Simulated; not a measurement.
# Counting the atoms in a cell of LuRh₃B

LuRh₃B (space group Pm3̄m, No. 221); a = 4.121 Å. This is the relaxed structure, by PBEsol.

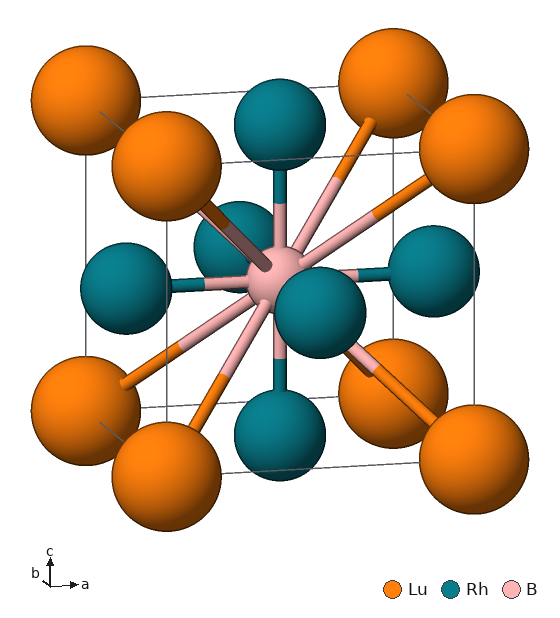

The picture shows more atoms than one cell owns: a corner is shared by eight cells, an edge by four and a face by two. That gives:

| element | place | drawn | share of each | atoms |
| --- | --- | --- | --- | --- |
| Lu | at a corner | 8 | 1/8 | 1 |
| Rh | on a face | 6 | 1/2 | 3 |
| B | inside | 1 | 1 | 1 |

So the cell holds 1 Lu, 3 Rh and 1 B, which is one formula unit of LuRh₃B.

Its volume is 69.99 Å³ and the atoms in it weigh 494.49 u, so the density is 494.49 × 1.6605 / 69.99 = 11.73 g/cm³.

Run time: 12 s on 4 threads of Arm Neoverse V2, shared host (cell relaxation, PBEsol, LuBRh3, 5 atoms, k-mesh 10×10×10, cutoff 420 eV).
